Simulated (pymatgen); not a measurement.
# From powder lines to a crystal structure

A compound of lead and sulfur in the ratio 1 : 1, with a density of 7.62 g/cm³, gives this powder pattern with Mo Kα radiation (0.7107 Å). What is its structure?

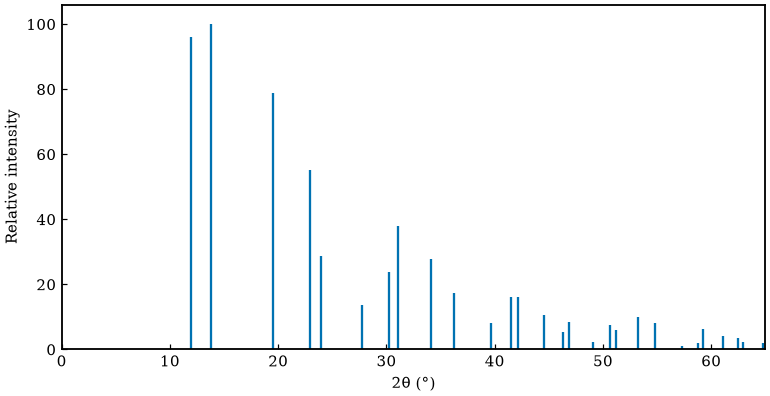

## Solution

1. With Mo Kα radiation (0.7107 Å) the first seven lines stand at 2θ = 11.91°, 13.76°, 19.51°, 22.92°, 23.96°, 27.73° and 30.28°. Their sin² θ stand to each other as 3, 4, 8, 11, 12, 16 and 19, sums of three squares. Only lines with all indices odd or all even occur, so the lattice is face-centred cubic, with a = 5.932 Å.
2. A formula unit weighs 239.3 g/mol. With the density of 7.62 g/cm³ the cell holds ρa³N_A/M = 4.00 of them, so four.
3. Four lead atoms on a face-centred lattice leave two likely places for the four sulfur atoms: halfway along the edges (rock salt) or at a quarter of the cell's diagonals (zinc blende). In rock salt the two kinds scatter in phase for (200) and in opposite phase for (111); in zinc blende it is (200) that they weaken. Counting electrons, (200) should have about 1.2 times the intensity of (111) in rock salt and 0.35 times in zinc blende. The pattern shows 1.0, so it is rock salt.

PbS has the rock salt structure, space group Fm3̄m, a = 5.931 Å. Each atom has six neighbours of the other kind at a/2 = 2.97 Å. (The pattern is a simulation.)

Run time: 3.5 s on 1 thread of Arm Neoverse N1, shared host (pymatgen, X-ray powder pattern, PbS).
